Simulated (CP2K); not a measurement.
System: Tl, space group Im-3m (No. 229).

Starting cell:
```yaml
crystal:
  lattice:
    - [3.38788, 0.00000, 0.00000]
    - [-1.12929, 3.19413, 0.00000]
    - [-1.12929, -1.59706, 2.76619]
  atoms:
    - { symbol: Tl, position: [0.00000, 0.00000, 0.00000] }
```

Method: DFT in Gaussian orbitals with a plane-wave density, no spin polarisation; energies at scaled volumes of the given cell, shape and fractions fixed, counted from the fit's minimum, third-order Birch-Murnaghan fit (CP2K 2026.2). Level: PBE.

- k mesh: 10×10×10
- occupations: Fermi–Dirac
- smearing width: 0.05 eV
- potentials: GTH PBE with UZH TZVP basis
- density cutoff: 6123 eV
- program settings: ngrids 5, basis sets Tl TZVP-MOLOPT-PBE-GTH-q13, cutoff ry 450 Ry, rel cutoff ry 60 Ry

Describe the result: the energy and pressure against volume. The volume takes the values 28.14, 28.74, 29.34, 29.93, 30.53, 31.13, 31.73 Å³/atom.

A third-order Birch–Murnaghan fit gives V0 = 31.38 Å³/atom, B0 = 27.5 GPa and B′ = 5.4. The energy is 36.35 meV/atom at volume 28.14 Å³/atom and 0.33 meV/atom at 31.73 Å³/atom; the lowest computed point is at volume 31.13 Å³/atom (0.17 meV/atom). The pressure falls from 4.04 GPa at volume 28.14 Å³/atom to −0.30 GPa at 31.73 Å³/atom, and changes sign near 31.38 Å³/atom.

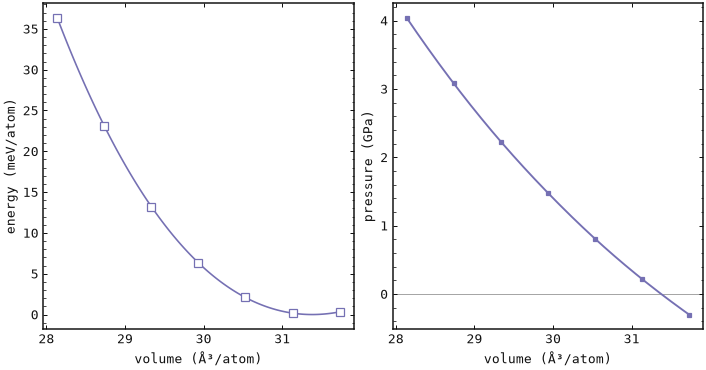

Caveats: spin-orbit coupling left out, heavy elements.

Cost: the PBE equation of state behind this took 8.2 min of wall time on one thread of Arm Neoverse V1. The host was shared with other jobs.
